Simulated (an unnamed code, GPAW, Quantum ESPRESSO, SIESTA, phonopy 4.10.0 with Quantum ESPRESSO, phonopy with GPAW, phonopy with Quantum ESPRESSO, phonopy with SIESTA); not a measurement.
# MgB2 (P6/mmm): frozen phonons in the unit cell

Wanted: relaxed cell and Γ modes of MgB2 (P6/mmm), from more than one program.

Main program and level: Quantum ESPRESSO 7.5; DFT PBE, scalar-relativistic, plane waves, JTH PAW pseudopotentials (first level).

## 1. Starting point

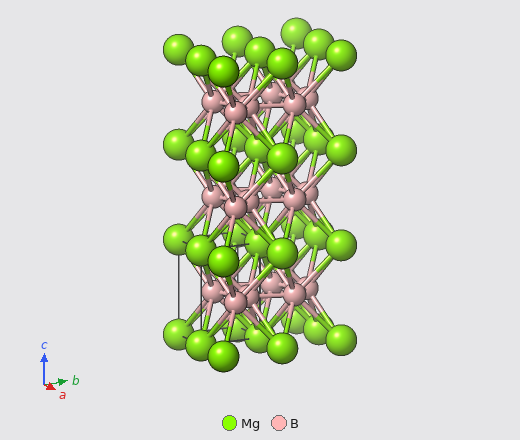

Start, viewed slightly off an axis; magnesium green, boron pink. 2×2×3 cells are drawn. Some periodic images of atoms are drawn too.

Structure file:

```cif
data_structure
_symmetry_space_group_name_H-M 'P 1'
_symmetry_Int_Tables_number 1
_cell_length_a 3.0850
_cell_length_b 3.0850
_cell_length_c 3.5230
_cell_angle_alpha 90.000
_cell_angle_beta 90.000
_cell_angle_gamma 120.000
_cell_volume 29.04
loop_
_atom_site_label
_atom_site_type_symbol
_atom_site_fract_x
_atom_site_fract_y
_atom_site_fract_z
_atom_site_occupancy
Mg1 Mg 0.00000 0.00000 0.00000 1
B2 B 0.33333 0.66667 0.50000 1
B3 B 0.66667 0.33333 0.50000 1
```

## 2. A probe with smearing

A cheap run with smearing and empty bands tells whether the crystal has a gap, which sets the smearing width and the k meshes later on.

This step: DFT PBE, scalar-relativistic, plane waves, PAW; PAW set soft_1 (unnamed code).

input.yaml reads:

```yaml
crystal:
  lattice:
    - [3.085, 0.0, 0.0]
    - [-1.5425, 2.67168837, 0.0]
    - [0.0, 0.0, 3.523]
  atoms:
    - { symbol: Mg, position: [0.0, 0.0, 0.0] }
    - { symbol: B, position: [0.33333333, 0.66666667, 0.5] }
    - { symbol: B, position: [0.66666667, 0.33333333, 0.5] }
kpoints:
  mp_grid: { grid: [6, 6, 6] }
hamiltonian:
  xc: pbe
  pseudopotentials: { kind: paw, paw: { folder: soft_1 } }
scf:
  occupations: { method: gaussian, width: 0.1 }
output:
  forces: true
  stress: true
  eigenvalues: true
```

Launch:

```bash
> dft run input.yaml --threads 2 --pin off --max-ram 5120MiB --backend cpu --events-out ev --progress --plain --runs-dir out
```

Numbers of over 12 decimals in the logs are rounded to 6 here.

The log of the run:

```text
Engine: dft, aarch64-unknown-linux-gnu
Pseudopotentials: kind: paw
Pseudopotential: Mg, paw, valence charge 10, recommended cutoff 420 eV (normal), soft_1/Mg.paw
Pseudopotential: B, paw, valence charge 3, recommended cutoff 420 eV (normal), soft_1/B.paw
Functional definition: PBE
  parameter kappa = 0.804
  parameter beta = 0.066725
  exchange = pbe_x(kappa = kappa, mu = beta*pi^2/3)
  correlation = pbe_c(beta = beta)
Crystal: 3 atoms, lattice volume = 29.037 Å³
Basis set: ecut = 420 eV, 563 PW (Γ), exchange–correlation on 48×48×48 points (8 copies of the dense FFT grid, shifted against one another)
Bands: 12, of which v1, the nominal top of the filled ones, is band 8 counted from 1 (7 counted from 0)
Symmetry: 24 space group operations
Space group: P6/mmm (ITA 191), of the structure as read, at distance tolerance 3.1e-5 Å
k-points: 28 of 216
Non-local potential: Mg, projectors of the file, l = 0: 3, l = 1: 2, l = 2: 1
[...]
E_ewald      = -1004.861038
  E_smearing   = -0.003275  (= −TS)
  E_closure    = -0.000000  (closes the sum)
  Σ components = -2236.031083   (vs F -2236.031083, Δ=0.00e0)
--- Forces (eV/Å), atoms counted from 1 ---
  atom   1  Mg    -0.00000000     0.00000000     0.00000000
  atom   2  B      0.00000000     0.00000000     0.00000000
  atom   3  B      0.00000000    -0.00000000     0.00000000
  max |Σ_I F_I| component: 1.85e-17 eV/Å
--- Stress (GPa, compression-positive) ---
       -0.649634       0.000000       0.000000
        0.000000      -0.649634       0.000000
        0.000000       0.000000      -1.543484
  P = ⅓ Tr σ = -0.9476 GPa (-9.476 kbar)
--- Band table (eV; the first three rows and the last of 28) ---
  k-point 0: bands = [... 4 lower, -3.2106, 6.2653, 9.5735, 9.5735, 10.8345, 15.5062, 15.5063, 17.2516]
  k-point 1: bands = [... 4 lower, -2.9732, 4.7606, 9.6616, 9.6616, 12.8982, 15.5843, 15.5843, 17.2194]
  k-point 2: bands = [... 4 lower, -2.3608, 2.7230, 9.8490, 9.8490, 15.7528, 15.7528, 16.5583, 17.1538]
  k-point 27: bands = [... 4 lower, 2.8422, 2.8422, 4.0519, 7.1831, 7.1831, 12.7367, 20.8409, 21.0832]
[key lines of the parts left out:]
SCF converged after 7 iterations
Free energy (F): -2236.031083 eV
Fermi energy:    9.272173 eV
```

The job ended after 0.5 s (2 threads of Arm Neoverse V1, shared host; peak memory 0.25 GiB).

Worked out from the results:

- pressure: -0.9476 GPa
- volume per atom: 9.679 Å³
- gap on the k-mesh: 0 eV

No gap opens on this mesh, so smearing is kept; the start stands at -0.95 GPa.

## 3. Relaxing the cell, Quantum ESPRESSO PBE

A level has its own equilibrium cell, which is sought here; levels that aren't relaxed below take the first one's cell. Plane waves with JTH PAW potentials: the basis doesn't move with the atoms and converges with the cutoff.

This step: DFT PBE, scalar-relativistic, plane waves, JTH PAW pseudopotentials (Quantum ESPRESSO 7.5).

relax.py reads:

```python
import os
import numpy as np
from ase.io import read, write
from ase.calculators.espresso import Espresso, EspressoProfile
from ase.constraints import FixSymmetry
from ase.optimize import BFGS
from ase.filters import FrechetCellFilter

def calculator(label):
    return Espresso(profile=EspressoProfile(command='mpirun -n 2 pw.x -nk 2', pseudo_dir=os.path.abspath('pseudo')), directory=label,
                    pseudopotentials={'Mg': 'Mg.upf', 'B': 'B.upf'}, kpts=(15, 15, 12),
                    input_data=dict(ecutwfc=68.0, ecutrho=340.0, occupations='smearing', smearing='fd', degauss=0.00735, conv_thr=1e-10,
                                    mixing_beta=0.7, electron_maxstep=200, tprnfor=True, tstress=True))

atoms = read('POSCAR')
atoms.set_constraint(FixSymmetry(atoms, symprec=1e-3))
atoms.calc = calculator('relax')
opt = BFGS(FrechetCellFilter(atoms), trajectory='relax.traj')
if not opt.run(fmax=0.002, steps=80):
    raise RuntimeError('relaxation not converged')
print('cell', atoms.cell.cellpar().round(4), 'volume per atom', round(atoms.get_volume() / len(atoms), 4))
```

POSCAR reads:

```
Mg B 
 1.0000000000000000
     3.0850000000000000    0.0000000000000000    0.0000000000000000
    -1.5425000000000000    2.6716883700000000    0.0000000000000000
     0.0000000000000000    0.0000000000000000    3.5230000000000001
 Mg  B  
   1   2
Direct
  0.0000000000000000  0.0000000000000000  0.0000000000000000
  0.3333333300000000  0.6666666700000000  0.5000000000000000
  0.6666666700000000  0.3333333300000000  0.5000000000000000
```

Launch:

```bash
> python relax.py
```

The log of the run:

```text
[clock times left out]
Step          Energy          fmax
BFGS:    0    -2236.090969        0.062386
BFGS:    1    -2236.091086        0.059128
BFGS:    2    -2236.091720        0.024446
BFGS:    3    -2236.091735        0.021941
BFGS:    4    -2236.091790        0.000027
cell [  3.0777   3.0777   3.5394  90.      90.     120.    ] volume per atom 9.6782
```

Relaxation path:

```csv
step,energy less that of the first step (eV),volume (Å³)
1,0.0000,29.04
2,-0.0001,29.03
3,-0.0008,28.97
4,-0.0008,28.98
5,-0.0008,29.03
```

```csv
"conventional cell, symmetrised",before,after,change
a (Å),3.085,3.078,-0.2 %
b (Å),3.085,3.078,-0.2 %
c (Å),3.523,3.539,+0.5 %
volume (Å³/atom),9.68,9.68,-0.0 %
```

The relaxed structure:

```cif
data_structure
_symmetry_space_group_name_H-M 'P 1'
_symmetry_Int_Tables_number 1
_cell_length_a 3.0777
_cell_length_b 3.0777
_cell_length_c 3.5394
_cell_angle_alpha 90.000
_cell_angle_beta 90.000
_cell_angle_gamma 120.000
_cell_volume 29.03
loop_
_atom_site_label
_atom_site_type_symbol
_atom_site_fract_x
_atom_site_fract_y
_atom_site_fract_z
_atom_site_occupancy
Mg1 Mg 0.00000 0.00000 0.00000 1
B2 B 0.33333 0.66667 0.50000 1
B3 B 0.66667 0.33333 0.50000 1
```

Numbers from this step:

* volume per atom: 9.678 Å³

The cutoff is raised for this step, since the stress converges more slowly than the forces and a low one would shrink the cell.

## 4. Forces on displaced atoms, Quantum ESPRESSO PBE (own cell)

At the zone centre all cells move alike, so single atoms of the unit cell are moved, by 0.02 Å along the few directions that symmetry leaves unlike.

forces.py reads:

```python
import os
import numpy as np
from ase.io import read, write
from ase.calculators.espresso import Espresso, EspressoProfile
from glob import glob

def calculator(label):
    return Espresso(profile=EspressoProfile(command='mpirun -n 2 pw.x -nk 2', pseudo_dir=os.path.abspath('pseudo')), directory=label,
                    pseudopotentials={'Mg': 'Mg.upf', 'B': 'B.upf'}, kpts=(15, 15, 12),
                    input_data=dict(ecutwfc=50.0, ecutrho=250.0, occupations='smearing', smearing='fd', degauss=0.00735, conv_thr=1e-10,
                                    mixing_beta=0.7, electron_maxstep=200, tprnfor=True, tstress=False))

forces = []
for name in sorted(glob('POSCAR-*')):
    atoms = read(name, format='vasp')
    atoms.calc = calculator(name.replace('POSCAR', 'disp'))
    forces.append(atoms.get_forces())
    print(name, 'energy', round(atoms.get_potential_energy(), 6), 'eV  largest force', round(float(abs(forces[-1]).max()), 5), 'eV/A', flush=True)
np.save('forces.npy', np.array(forces))
```

POSCAR reads:

```
Mg B 
 1.0000000000000000
     3.0777227323292875    0.0000000000000000    0.0000000000000000
    -1.5388613911646438    2.6653860575682602    0.0000000000000000
     0.0000000000000000    0.0000000000000000    3.5393887999999993
 Mg  B  
   1   2
Direct
  0.0000000000000000  0.0000000000000000  0.0000000000000000
  0.3333333333333333  0.6666666666666666  0.5000000000000000
  0.6666666666666666  0.3333333333333333  0.5000000000000000
```

displace.py reads:

```python
import phonopy
from phonopy.interface.calculator import read_crystal_structure, write_supercells_with_displacements

cell, info = read_crystal_structure('POSCAR', interface_mode='vasp')
ph = phonopy.Phonopy(cell, supercell_matrix=[1, 1, 1], primitive_matrix='P')
ph.generate_displacements(distance=0.02)
write_supercells_with_displacements('vasp', ph.supercell, ph.supercells_with_displacements)
ph.save('phonopy_disp.yaml')
print(len(ph.supercells_with_displacements), 'displaced supercells of', len(ph.supercell), 'atoms')
```

Launch:

```bash
> python displace.py
> python forces.py
```

The log of the run:

```text
POSCAR-001 energy -2236.087812 eV  largest force 0.11304 eV/A
POSCAR-002 energy -2236.087194 eV  largest force 0.16766 eV/A
```

The largest force components lie between 0.11 and 0.17 eV/Å. The forces are taken at 50 Ry, well under the cutoff of the relaxation, so they carry a larger basis error.

## 5. From forces to phonons, Quantum ESPRESSO PBE (own cell)

Forces over shifts give the constants, symmetry fills in the rest, and the drift of the forces is removed so that the acoustic modes vanish at Γ.

phonons.py reads:

```python
import numpy as np
import phonopy

ph = phonopy.load('phonopy_disp.yaml', produce_fc=False, is_nac=False)
f = np.load('forces.npy')
ph.forces = f - f.mean(axis=1, keepdims=True)
ph.produce_force_constants()
ph.symmetrize_force_constants()
ph.run_qpoints([[0, 0, 0]])
print('THz', np.round(ph.qpoints.frequencies[0], 3))
ph.set_irreps([0, 0, 0], degeneracy_tolerance=0.05)
ph.show_irreps()
```

Launch:

```bash
> python phonons.py
```

The log of the run:

```text
THz [ 0.     0.     0.    10.025 10.025 12.521 17.226 17.226 20.56 ]

-------------------------------
  Irreducible representations
-------------------------------
q-point: [0. 0. 0.]
Point group: 6/mmm
Point group at q-point: 6/mmm

Original rotation matrices:

     1         2         3         4         5         6
 --------  --------  --------  --------  --------  --------
  1  0  0  -1  0  0   1 -1  0  -1  1  0   0 -1  0   0  1  0
  0  1  0   0 -1  0   1  0  0  -1  0  0   1 -1  0  -1  1  0
  0  0  1   0  0 -1   0  0  1   0  0 -1   0  0  1   0  0 -1

     7         8         9        10        11        12
 --------  --------  --------  --------  --------  --------
 -1  0  0   1  0  0  -1  1  0   1 -1  0   0  1  0   0 -1  0
  0 -1  0   0  1  0  -1  0  0   1  0  0  -1  1  0   1 -1  0
  0  0  1   0  0 -1   0  0  1   0  0 -1   0  0  1   0  0 -1

    13        14        15        16        17        18
 --------  --------  --------  --------  --------  --------
  0 -1  0   0  1  0  -1  0  0   1  0  0  -1  1  0   1 -1  0
 -1  0  0   1  0  0  -1  1  0   1 -1  0   0  1  0   0 -1  0
  0  0 -1   0  0  1   0  0 -1   0  0  1   0  0 -1   0  0  1

    19        20        21        22        23        24
 --------  --------  --------  --------  --------  --------
  0  1  0   0 -1  0   1  0  0  -1  0  0   1 -1  0  -1  1  0
  1  0  0  -1  0  0   1 -1  0  -1  1  0   0 -1  0   0  1  0
  0  0 -1   0  0  1   0  0 -1   0  0  1   0  0 -1   0  0  1

Transformation matrix:

 1.000 -0.000  0.000
 0.000  1.000  0.000
 0.000  0.000  1.000

Rotation matrices after transformation matrix:

     E         i        C6        S3        C3        S6
 --------  --------  --------  --------  --------  --------
  1  0  0  -1  0  0   1 -1  0  -1  1  0   0 -1  0   0  1  0
  0  1  0   0 -1  0   1  0  0  -1  0  0   1 -1  0  -1  1  0
  0  0  1   0  0 -1   0  0  1   0  0 -1   0  0  1   0  0 -1

    C2        sgh       C3        S6        C6        S3
 --------  --------  --------  --------  --------  --------
 -1  0  0   1  0  0  -1  1  0   1 -1  0   0  1  0   0 -1  0
  0 -1  0   0  1  0  -1  0  0   1  0  0  -1  1  0   1 -1  0
  0  0  1   0  0 -1   0  0  1   0  0 -1   0  0  1   0  0 -1

   C2''       sgv       C2'       sgd      C2''       sgv
 --------  --------  --------  --------  --------  --------
  0 -1  0   0  1  0  -1  0  0   1  0  0  -1  1  0   1 -1  0
 -1  0  0   1  0  0  -1  1  0   1 -1  0   0  1  0   0 -1  0
  0  0 -1   0  0  1   0  0 -1   0  0  1   0  0 -1   0  0  1

    C2'       sgd      C2''       sgv       C2'       sgd
 --------  --------  --------  --------  --------  --------
  0  1  0   0 -1  0   1  0  0  -1  0  0   1 -1  0  -1  1  0
  1  0  0  -1  0  0   1 -1  0  -1  1  0   0 -1  0   0  1  0
  0  0 -1   0  0  1   0  0 -1   0  0  1   0  0 -1   0  0  1

Character table:

  1 (  -0.000): Not found. Try adjusting tolerance value in IRREPS.
    ( 3,   0.0) ( 3, 180.0) ( 2,   0.0) ( 2, 180.0) ( 0,   0.0) ( 0,   0.0)
    ( 1, 180.0) ( 1,   0.0) ( 0,   0.0) ( 0,   0.0) ( 2,   0.0) ( 2, 180.0)
    ( 1, 180.0) ( 1,   0.0) ( 1, 180.0) ( 1,   0.0) ( 1, 180.0) ( 1,   0.0)
    ( 1, 180.0) ( 1,   0.0) ( 1, 180.0) ( 1,   0.0) ( 1, 180.0) ( 1,   0.0)

  4 (  10.025): E1u
    ( 2,   0.0) ( 2, 180.0) ( 1,   0.0) ( 1, 180.0) ( 1, 180.0) ( 1,   0.0)
    ( 2, 180.0) ( 2,   0.0) ( 1, 180.0) ( 1,   0.0) ( 1,   0.0) ( 1, 180.0)
    ( 0,   0.0) ( 0,   0.0) ( 0,   0.0) ( 0,   0.0) ( 0,   0.0) ( 0,   0.0)
    ( 0,   0.0) ( 0,   0.0) ( 0,   0.0) ( 0,   0.0) ( 0,   0.0) ( 0,   0.0)

  6 (  12.521): A2u
    ( 1,   0.0) ( 1, 180.0) ( 1,   0.0) ( 1, 180.0) ( 1,   0.0) ( 1, 180.0)
    ( 1,   0.0) ( 1, 180.0) ( 1,   0.0) ( 1, 180.0) ( 1,   0.0) ( 1, 180.0)
    ( 1, 180.0) ( 1,   0.0) ( 1, 180.0) ( 1,   0.0) ( 1, 180.0) ( 1,   0.0)
    ( 1, 180.0) ( 1,   0.0) ( 1, 180.0) ( 1,   0.0) ( 1, 180.0) ( 1,   0.0)

  7 (  17.226): E2g
    ( 2,   0.0) ( 2,   0.0) ( 1, 180.0) ( 1, 180.0) ( 1, 180.0) ( 1, 180.0)
    ( 2,   0.0) ( 2,   0.0) ( 1, 180.0) ( 1, 180.0) ( 1, 180.0) ( 1, 180.0)
    ( 0,   0.0) ( 0,   0.0) ( 0,   0.0) ( 0,   0.0) ( 0,   0.0) ( 0,   0.0)
    ( 0,   0.0) ( 0,   0.0) ( 0,   0.0) ( 0,   0.0) ( 0,   0.0) ( 0,   0.0)

  9 (  20.560): B1g
    ( 1,   0.0) ( 1,   0.0) ( 1, 180.0) ( 1, 180.0) ( 1,   0.0) ( 1,   0.0)
    ( 1, 180.0) ( 1, 180.0) ( 1,   0.0) ( 1,   0.0) ( 1, 180.0) ( 1, 180.0)
    ( 1, 180.0) ( 1, 180.0) ( 1,   0.0) ( 1,   0.0) ( 1, 180.0) ( 1, 180.0)
    ( 1,   0.0) ( 1,   0.0) ( 1, 180.0) ( 1, 180.0) ( 1,   0.0) ( 1,   0.0)
```

Worked out from the results:

| Item | Value |
| --- | --- |
| highest optical zone-centre mode (no LO-TO term) | 685.8 cm⁻¹ |
| lowest optical zone-centre mode | 334.4 cm⁻¹ |

No LO-TO term; unit eigenvectors of the mass-weighted matrix. The modes at Γ (shares of kinetic energy by element, %):

```csv
mode,frequency (cm⁻¹),Mg %,B %
1,0.0,53,47
2,0.0,53,47
3,0.0,53,47
4,334.4,47,53
5,334.4,47,53
6,417.7,47,53
7,574.6,0,100
8,574.6,0,100
9,685.8,0,100
```

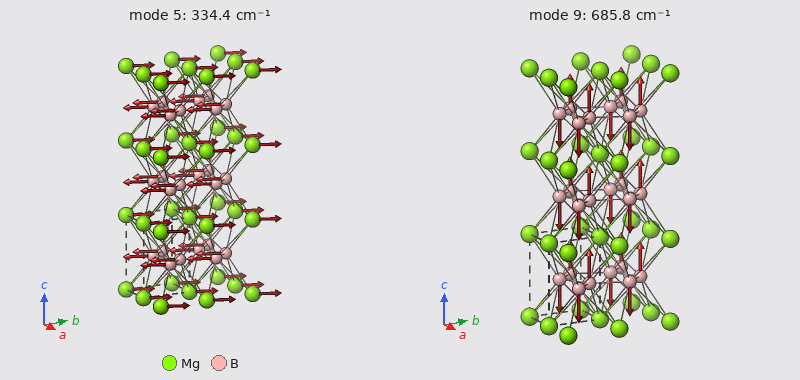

Displacement patterns of modes 5 and 9 at Γ; arrows are exaggerated. 2×2×3 cells are drawn. Some periodic images of atoms are drawn too.

The lowest optical mode at Γ lies at 334 cm⁻¹.

## 6. The level's own cell, GPAW PBE

A level has its own equilibrium cell, which is sought here; levels that aren't relaxed below take the first one's cell. Plane waves don't move with the atoms and converge with the cutoff; the PAW setups add fixed atomic parts.

This step: DFT PBE, scalar-relativistic, plane waves, GPAW PAW setups (GPAW 26.7.0).

relax.py reads:

```python
import os
import numpy as np
from ase.io import read, write
from gpaw import GPAW, PW, FermiDirac
from ase.constraints import FixSymmetry
from ase.optimize import BFGS
from ase.filters import FrechetCellFilter

def calculator(label):
    return GPAW(mode=PW(850), xc='PBE', kpts={'size': (15, 15, 12), 'gamma': True}, occupations=FermiDirac(0.1),
                convergence={'forces': 1e-4, 'density': 1e-7}, maxiter=200, txt=label + '.txt')

atoms = read('POSCAR')
atoms.set_constraint(FixSymmetry(atoms, symprec=1e-3))
atoms.calc = calculator('relax')
opt = BFGS(FrechetCellFilter(atoms), trajectory='relax.traj')
if not opt.run(fmax=0.002, steps=80):
    raise RuntimeError('relaxation not converged')
print('cell', atoms.cell.cellpar().round(4), 'volume per atom', round(atoms.get_volume() / len(atoms), 4))
```

POSCAR is that of step 4.

Launch:

```bash
> mpirun -n 2 gpaw python relax.py
```

The log of the run:

```text
[clock times left out]
Step          Energy          fmax
BFGS:    0      -15.442234        0.075510
BFGS:    1      -15.442346        0.068887
BFGS:    2      -15.442644        0.017103
BFGS:    3      -15.442654        0.015374
BFGS:    4      -15.442698        0.000128
cell [  3.0735   3.0735   3.5238  90.      90.     120.    ] volume per atom 9.6094
cell [  3.0735   3.0735   3.5238  90.      90.     120.    ] volume per atom 9.6094
```

Step by step:

```csv
step,energy less that of the first step (eV),volume (Å³)
1,0.0000,29.03
2,-0.0001,29.01
3,-0.0004,28.83
4,-0.0004,28.83
5,-0.0005,28.83
```

```csv
"conventional cell, symmetrised",before,after,change
a (Å),3.078,3.074,-0.1 %
b (Å),3.078,3.074,-0.1 %
c (Å),3.539,3.524,-0.4 %
volume (Å³/atom),9.68,9.61,-0.7 %
```

The relaxed structure:

```
Mg B
1.0
     3.07353    0.00000    0.00000
    -1.53676    2.66175    0.00000
     0.00000    0.00000    3.52380
Mg B
1 2
Direct
  0.00000 0.00000 0.00000
  0.33333 0.66667 0.50000
  0.66667 0.33333 0.50000
```

Numbers from this step:

| Property | Result |
| --- | --- |
| volume per atom | 9.609 Å³ |

Its volume is 0.7 % below that of the first level. The cutoff is raised for this step, since the stress converges more slowly than the forces and a low one would shrink the cell.

## 7. Displaced cells, GPAW PBE (own cell)

forces.py reads:

```python
import os
import numpy as np
from ase.io import read, write
from gpaw import GPAW, PW, FermiDirac
from glob import glob
from ase.parallel import parprint, world

def calculator(label):
    return GPAW(mode=PW(650), xc='PBE', kpts={'size': (15, 15, 12), 'gamma': True}, occupations=FermiDirac(0.1),
                convergence={'forces': 1e-4, 'density': 1e-7}, maxiter=200, txt=label + '.txt')

forces = []
for name in sorted(glob('POSCAR-*')):
    atoms = read(name, format='vasp')
    atoms.calc = calculator(name.replace('POSCAR', 'disp'))
    forces.append(atoms.get_forces())
    parprint(name, 'energy', round(atoms.get_potential_energy(), 6), 'eV  largest force', round(float(abs(forces[-1]).max()), 5), 'eV/A', flush=True)
if world.rank == 0:
    np.save('forces.npy', np.array(forces))
```

POSCAR reads:

```
Mg B 
 1.0000000000000000
     3.0735276110662935    0.0000000000000000    0.0000000000000000
    -1.5367638055331467    2.6617529904163080    0.0000000000000000
     0.0000000000000000    0.0000000000000000    3.5237961999999996
 Mg  B  
   1   2
Direct
  0.0000000000000000  0.0000000000000000  0.0000000000000000
  0.3333333333333333  0.6666666666666666  0.5000000000000000
  0.6666666666666666  0.3333333333333333  0.5000000000000000
```

displace.py is that of step 4.

Launch:

```bash
> python displace.py
> mpirun -n 2 gpaw python forces.py
```

The log of the run:

```text
POSCAR-001 energy -15.414108 eV  largest force 0.10143 eV/A
POSCAR-002 energy -15.413359 eV  largest force 0.16668 eV/A
```

Numbers from this step:

```
net force left over, by displaced cell : 1.00e-5, 1.00e-5 eV/Å
```

The largest force components lie between 0.10 and 0.17 eV/Å. The forces are taken at 650 eV, well under the cutoff of the relaxation, so they carry a larger basis error.

(Continued in part 2 of 2.)

[Host names and launcher messages were left out of these logs when they were recorded.]

[Logs are printed without paths, hosts, clocks, repeated set-up lines and the standing remarks that a program may print on its own settings, such as how far it seeks lower states.]

[Hosts, paths, dates, database ids (printed as entryN), source tags and the programs' standing remarks are cut or masked in the printed files.]
